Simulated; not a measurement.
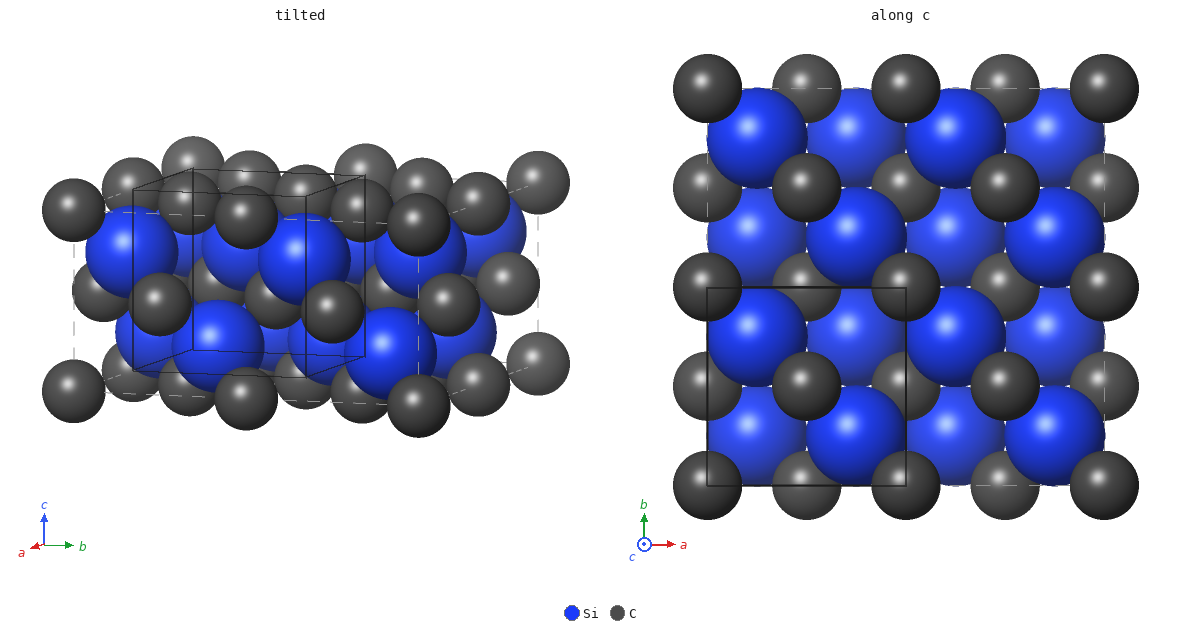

Structure drawing (space-filling), viewed slightly off an axis and along the c axis. The picture spans 2×2×1 cells, one conventional unit cell being drawn with solid lines. Cell: a = 4.354 Å, b = 4.354 Å, c = 4.354 Å, α = 90.00°, β = 90.00°, γ = 90.00°.

Chemical formula SiC. The symmetry is that of F-43m (No. 216), on a face-centred cubic lattice. The prototype is zinc blende (sphalerite type). Cell content 4 Si, 4 C; Z = 4. Si is linked to four C in a tetrahedral arrangement at about 1.9 Å. The neighbours of C are four Si in a tetrahedral arrangement at about 1.9 Å.

It goes back to a structure based on an entry of the Materials Project. Earlier steps of the study may have refined or changed the cell and positions. A calculation with the program used it as input.

The PBE single point behind this (2 atoms in its input) took 0.39 s (wall time) on 4 threads of Intel Xeon Platinum 8175M (Skylake/Cascade Lake), with a peak memory of 0.33 GiB. The host was shared, and the program was a development build.
